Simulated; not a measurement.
CH4BF2Ga: molecular dynamics (part 1 of 2)

System: CH4BF2Ga.
Method: RKS revPBE-d3bj/def2-SVP.

The geometry comes from this level: PBE0-D4/def2-TZVP. Figures and captions count atoms from 1; the log counts them from 0 in places.

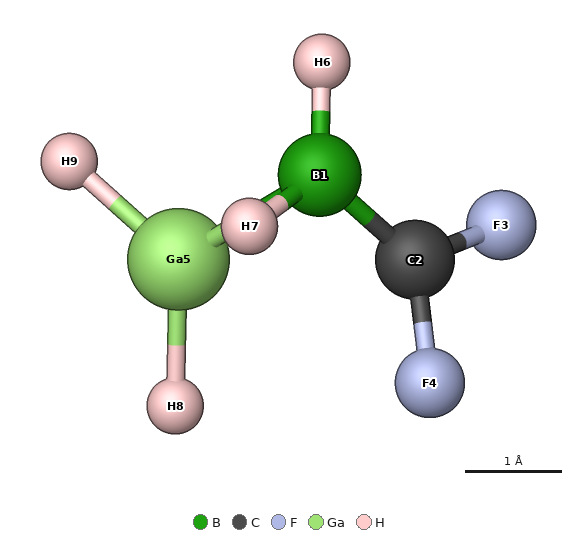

Figure 1. The structure as given in the input (ball-and-stick view, seen at a tilt; atoms are numbered from 1 in the order of the input). Sticks mark near contacts.

### Summary

```csv
quantity,value
outcome,finished
mean temperature over the second half,169 K
trajectory,"20 steps, 10 fs"
ensemble,nvt_nose_hoover
temperature in the input,300 K
time step,0.5 fs
potential energy (last step),−59570.8026 eV
mean-field energy (last step),−59570.4149 eV
dispersion energy (last step),−0.3877 eV
SCF solution under orbital rotations (last step),stable
largest force (length of the vector) (last step),2.191 eV/Å
dipole moment (last step),0.99 D
hardware,"4 threads of AMD EPYC, 23 GiB of memory available, shared host"
wall time,18 s (CPU time 64 s)
peak memory,0.43 GiB
```

### Notes

So short a trajectory is not equilibrated. The temperature stays far from the 300 K of the thermostat over the second half: the run isn't equilibrated.

### Input
```yaml
crystal:
  periodic: [false, false, false]
  atoms:
    - {symbol: B, position_ang: [0.205909, 0.897785, -0.412244]}
    - {symbol: C, position_ang: [0.148081, -0.321787, -1.216053]}
    - {symbol: F, position_ang: [-0.825237, -0.645382, -2.037043]}
    - {symbol: F, position_ang: [1.039976, -1.287189, -1.250132]}
    - {symbol: Ga, position_ang: [-0.318473, -0.279173, 1.297512]}
    - {symbol: H, position_ang: [-0.596731, 1.765284, -0.545462]}
    - {symbol: H, position_ang: [1.209639, 1.011555, 0.272170]}
    - {symbol: H, position_ang: [0.242987, -1.717509, 1.547633]}
    - {symbol: H, position_ang: [-1.106141, 0.576427, 2.343628]}
basis:
  gaussian: {orbitals: def2-SVP}
hamiltonian: {xc: {name: revPBE}, dispersion: d3bj}
md: {timestep: 0.5 fs, n_steps: 20, ensemble: nvt_nose_hoover, temperature: 300, initial_velocities: maxwell_boltzmann, seed: 640}
```

Launch command:
```bash
dft run in.yaml --threads 4 --pin off --events-out ev --progress --plain --max-ram 10444MiB
```

### What the program printed
```
Functional definition: revPBE
  name "revPBE"
  cite "Zhang & Yang, Phys. Rev. Lett. 80, 890 (1998) doi:10.1103/PhysRevLett.80.890"
  cite "Perdew, Burke & Ernzerhof, Phys. Rev. Lett. 77, 3865 (1996) doi:10.1103/PhysRevLett.77.3865"
  parameter kappa = 1.245
  parameter beta = 0.06672455060314922
  exchange = pbe_x(kappa = kappa, mu = beta*pi^2/3)
  correlation = pbe_c(beta = beta)
1195 factors; their error is unknown
mean field evaluation 1: about -59564.7300 eV, gradient 5.0e1 eV
mean field evaluation 2: about -59558.7983 eV, gradient 6.7e1 eV
mean field evaluation 4: about -59570.6258 eV, gradient 4.2e0 eV
mean field evaluation 8: about -59570.6548 eV, gradient 2.1e-1 eV
mean field evaluation 16: about -59570.5960 eV, gradient 1.2e-4 eV
mean field -59570.59602481 eV, -2189.1790255114 hartree, gradient 4.2e-5 eV, S^2 0.000000; 0 other end points of the search recorded, 0 dependent functions left out
the calculation of the forces begins
reference -59570.59607070 eV, -2189.1790271981 hartree; 32, 32 occupied and 76, 76 virtual orbitals, 1195 factors
md step     0: t =     0.00 fs  T =   300.0 K  F+E_penalty+E_count = -59570.98552241 eV  E_kin = 0.271446 eV  conserved = -59570.71407641 eV  (27 SCF iters)
these checks for a lower state are left out or cut short: starts, cluster_reference, orbital_swaps, neighbouring_geometries, increment
1195 factors; their error is unknown
mean field -59570.56895368 eV, -2189.1780306659 hartree, gradient 1.8e-5 eV, S^2 0.000000; 0 other end points of the search recorded, 0 dependent functions left out
[... from here on the field's lines of each further geometry are left out, up to the last ...]
md step     1: t =     0.50 fs  T =   270.9 K  F+E_penalty+E_count = -59570.95893693 eV  E_kin = 0.245112 eV  conserved = -59570.71382512 eV  (30 SCF iters)
md step     2: t =     1.00 fs  T =   228.3 K  F+E_penalty+E_count = -59570.91983061 eV  E_kin = 0.206556 eV  conserved = -59570.71327599 eV  (31 SCF iters)
md step     3: t =     1.50 fs  T =   182.0 K  F+E_penalty+E_count = -59570.87726884 eV  E_kin = 0.164715 eV  conserved = -59570.71255849 eV  (30 SCF iters)
md step     4: t =     2.00 fs  T =   144.5 K  F+E_penalty+E_count = -59570.84265596 eV  E_kin = 0.130735 eV  conserved = -59570.71193085 eV  (31 SCF iters)
md step     5: t =     2.50 fs  T =   126.1 K  F+E_penalty+E_count = -59570.82578630 eV  E_kin = 0.114140 eV  conserved = -59570.71166430 eV  (30 SCF iters)
md step     6: t =     3.00 fs  T =   131.4 K  F+E_penalty+E_count = -59570.83078968 eV  E_kin = 0.118938 eV  conserved = -59570.71187953 eV  (30 SCF iters)
md step     7: t =     3.50 fs  T =   156.9 K  F+E_penalty+E_count = -59570.85434912 eV  E_kin = 0.141929 eV  conserved = -59570.71246367 eV  (30 SCF iters)
md step     8: t =     4.00 fs  T =   192.6 K  F+E_penalty+E_count = -59570.88735817 eV  E_kin = 0.174274 eV  conserved = -59570.71315029 eV  (30 SCF iters)
md step     9: t =     4.50 fs  T =   226.9 K  F+E_penalty+E_count = -59570.91889229 eV  E_kin = 0.205306 eV  conserved = -59570.71368346 eV  (31 SCF iters)
md step    10: t =     5.00 fs  T =   250.1 K  F+E_penalty+E_count = -59570.94012481 eV  E_kin = 0.226326 eV  conserved = -59570.71393313 eV  (31 SCF iters)
md step    11: t =     5.50 fs  T =   257.2 K  F+E_penalty+E_count = -59570.94646188 eV  E_kin = 0.232736 eV  conserved = -59570.71390203 eV  (30 SCF iters)
md step    12: t =     6.00 fs  T =   247.8 K  F+E_penalty+E_count = -59570.93767247 eV  E_kin = 0.224221 eV  conserved = -59570.71367132 eV  (30 SCF iters)
md step    13: t =     6.50 fs  T =   225.1 K  F+E_penalty+E_count = -59570.91676226 eV  E_kin = 0.203683 eV  conserved = -59570.71334132 eV  (30 SCF iters)
md step    14: t =     7.00 fs  T =   194.3 K  F+E_penalty+E_count = -59570.88847007 eV  E_kin = 0.175775 eV  conserved = -59570.71299723 eV  (31 SCF iters)
md step    15: t =     7.50 fs  T =   160.9 K  F+E_penalty+E_count = -59570.85795272 eV  E_kin = 0.145598 eV  conserved = -59570.71269290 eV  (30 SCF iters)
md step    16: t =     8.00 fs  T =   130.2 K  F+E_penalty+E_count = -59570.82992084 eV  E_kin = 0.117844 eV  conserved = -59570.71244813 eV  (30 SCF iters)
md step    17: t =     8.50 fs  T =   106.5 K  F+E_penalty+E_count = -59570.80822513 eV  E_kin = 0.096354 eV  conserved = -59570.71227290 eV  (29 SCF iters)
md step    18: t =     9.00 fs  T =    92.7 K  F+E_penalty+E_count = -59570.79564003 eV  E_kin = 0.083893 eV  conserved = -59570.71217660 eV  (31 SCF iters)
md step    19: t =     9.50 fs  T =    90.6 K  F+E_penalty+E_count = -59570.79369005 eV  E_kin = 0.081980 eV  conserved = -59570.71216860 eV  (31 SCF iters)
the calculation of the forces begins
reference -59570.41488195 eV, -2189.1723686341 hartree; 32, 32 occupied and 76, 76 virtual orbitals, 1195 factors
1195 factors; their error is unknown
mean field evaluation 192: about -59570.4148 eV, gradient 6.6e-3 eV
mean field -59570.41483595 eV, -2189.1723669436 hartree, gradient 1.9e-5 eV, S^2 0.000000; 1 other end points of the search recorded, 0 dependent functions left out
the calculation of the forces begins
reference -59570.41488195 eV, -2189.1723686341 hartree; 32, 32 occupied and 76, 76 virtual orbitals, 1195 factors
md step    20: t =    10.00 fs  T =   100.3 K  F+E_penalty+E_count = -59570.80250834 eV  E_kin = 0.090747 eV  conserved = -59570.71225243 eV  (29 SCF iters)
```

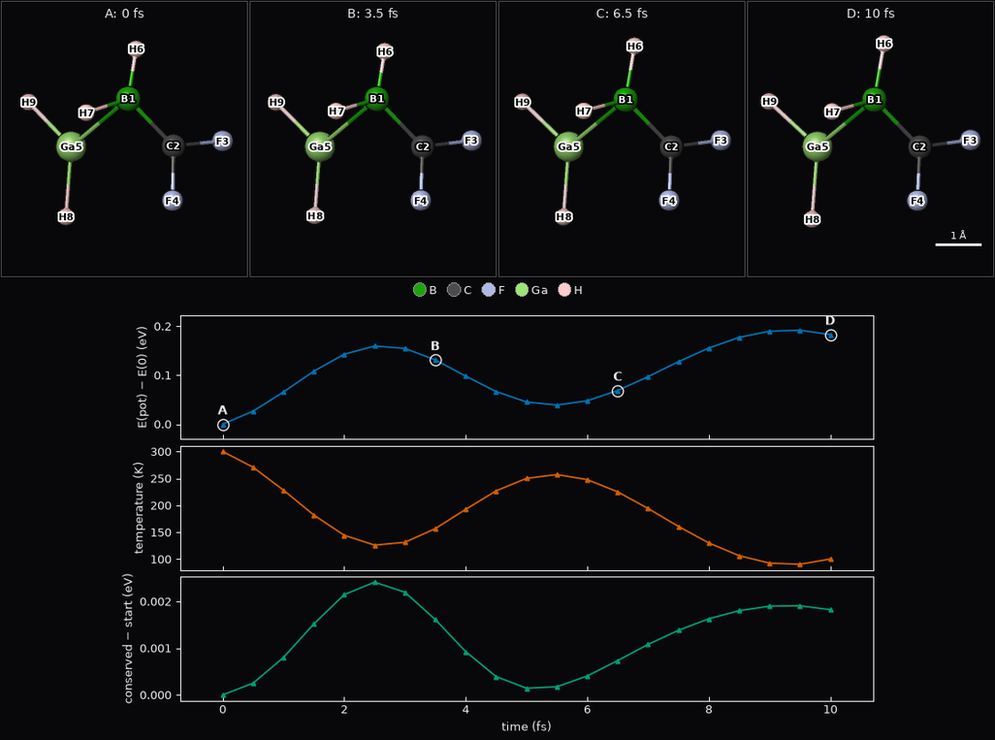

Figure 2. Frames of the molecular dynamics (ball-and-stick, seen at a tilt) above the curves, on which the letters mark them. The trajectory kept here has 21 frames over 10 fs. The temperature starts at 300 K, ranges from 91 to 300 K and averages 169 K over the second half. The potential energy ends 0.183 eV above its first value. The conserved quantity stays within 0.0024 eV. After an unweighted best fit of the last frame on the first, the root-mean-square displacement is 0.07 Å, and H6 has moved furthest (0.12 Å).

```
Total energy: -59570.80255434 eV, -2189.1866153319 hartree
Atom 0 at     0.227902     0.884819    -0.412702 Å, force    -0.769708     2.050486     0.056185 eV/Å
Atom 1 at     0.110610    -0.356589    -1.202353 Å, force     0.824814     0.743311    -0.388963 eV/Å
Atom 2 at    -0.848705    -0.634389    -2.068722 Å, force    -0.129477    -0.461182     0.068068 eV/Å
Atom 3 at     1.072295    -1.275791    -1.232967 Å, force    -0.278887    -0.553418    -0.210111 eV/Å
Atom 4 at    -0.322358    -0.280615     1.299403 Å, force     0.302131    -0.058933     0.691413 eV/Å
Atom 5 at    -0.602210     1.888601    -0.608248 Å, force     1.034507    -1.421381     0.322371 eV/Å
Atom 6 at     1.308622     1.071787     0.240869 Å, force    -0.691789    -0.336291    -0.287328 eV/Å
Atom 7 at     0.347938    -1.738497     1.528915 Å, force    -0.346965     0.361157    -0.003187 eV/Å
Atom 8 at    -0.992062     0.645302     2.440863 Å, force     0.055375    -0.323750    -0.248448 eV/Å
Dipole moment:    -0.095535    -0.157593     0.091562 e Å
```

### Trajectory as extended XYZ (Å, eV, eV/Å), 21 frames, from step=0 to step=20
```
9
Properties=species:S:1:pos:R:3:forces:R:3 step=0 time_fs=0.0 energy=-59570.98552 temperature=300.0
B     0.2059    0.8978   -0.4122    0.0336   0.2435   0.3249
C     0.1481   -0.3218   -1.2161    0.0346   0.0236  -0.1995
F    -0.8252   -0.6454   -2.0370   -0.7676  -0.1288  -0.5490
F     1.0400   -1.2872   -1.2501    0.7502  -0.6487   0.0441
Ga   -0.3185   -0.2792    1.2975   -0.0304   0.1166  -0.0261
H    -0.5967    1.7653   -0.5455   -0.3163   0.4002  -0.0481
H     1.2096    1.0116    0.2722    0.3513   0.0958   0.2082
H     0.2430   -1.7175    1.5476    0.0771  -0.2168   0.0400
H    -1.1061    0.5764    2.3436   -0.1324   0.1146   0.2056
9
Properties=species:S:1:pos:R:3:forces:R:3 step=1 time_fs=0.5 energy=-59570.95894 temperature=270.9
B     0.2063    0.8982   -0.4124    0.3004  -0.2995   0.2501
C     0.1451   -0.3254   -1.2158    0.1332   0.2635  -0.0649
F    -0.8253   -0.6443   -2.0378   -0.8350  -0.1961  -0.6065
F     1.0409   -1.2855   -1.2492    0.7511  -0.7237   0.0226
Ga   -0.3187   -0.2794    1.2976   -0.0192   0.1850  -0.0793
H    -0.5772    1.7511   -0.5455   -0.7498   0.8576  -0.1226
H     1.2058    1.0160    0.2645    0.4794   0.0847   0.2936
H     0.2462   -1.7092    1.5445    0.1072  -0.3149   0.0611
H    -1.0965    0.5779    2.3436   -0.1673   0.1434   0.2460
9
Properties=species:S:1:pos:R:3:forces:R:3 step=2 time_fs=1.0 energy=-59570.91983 temperature=228.3
B     0.2069    0.8985   -0.4125    0.5746  -0.8305   0.1908
C     0.1421   -0.3290   -1.2157    0.2323   0.4932   0.0634
F    -0.8254   -0.6432   -2.0387   -0.8968  -0.2611  -0.6598
F     1.0419   -1.2839   -1.2482    0.7467  -0.7925   0.0011
Ga   -0.3189   -0.2795    1.2977   -0.0107   0.2507  -0.1225
H    -0.5594    1.7389   -0.5459   -1.1714   1.3070  -0.1982
H     1.2031    1.0206    0.2576    0.5874   0.0714   0.3656
H     0.2497   -1.7017    1.5414    0.1341  -0.4040   0.0805
H    -1.0872    0.5797    2.3441   -0.1961   0.1660   0.2791
9
Properties=species:S:1:pos:R:3:forces:R:3 step=3 time_fs=1.5 energy=-59570.87727 temperature=182.0
B     0.2075    0.8986   -0.4126    0.8143  -1.2892   0.1454
C     0.1392   -0.3325   -1.2154    0.3301   0.7054   0.1802
F    -0.8257   -0.6422   -2.0396   -0.9514  -0.3226  -0.7070
F     1.0431   -1.2825   -1.2472    0.7364  -0.8540  -0.0200
Ga   -0.3191   -0.2797    1.2978   -0.0043   0.3107  -0.1529
H    -0.5445    1.7298   -0.5467   -1.5309   1.6935  -0.2660
H     1.2018    1.0255    0.2515    0.6675   0.0552   0.4194
H     0.2535   -1.6951    1.5386    0.1562  -0.4801   0.0974
H    -1.0784    0.5819    2.3454   -0.2179   0.1810   0.3035
9
Properties=species:S:1:pos:R:3:forces:R:3 step=4 time_fs=2.0 energy=-59570.84266 temperature=144.5
B     0.2083    0.8984   -0.4126    0.9736  -1.6113   0.1090
C     0.1364   -0.3359   -1.2152    0.4247   0.8942   0.2811
F    -0.8261   -0.6412   -2.0406   -0.9968  -0.3793  -0.7463
F     1.0443   -1.2811   -1.2463    0.7199  -0.9073  -0.0406
Ga   -0.3193   -0.2798    1.2979    0.0008   0.3625  -0.1687
H    -0.5332    1.7248   -0.5482   -1.7756   1.9576  -0.3154
H     1.2022    1.0304    0.2464    0.7138   0.0356   0.4517
H     0.2576   -1.6897    1.5360    0.1717  -0.5395   0.1112
H    -1.0702    0.5846    2.3473   -0.2319   0.1875   0.3179
```
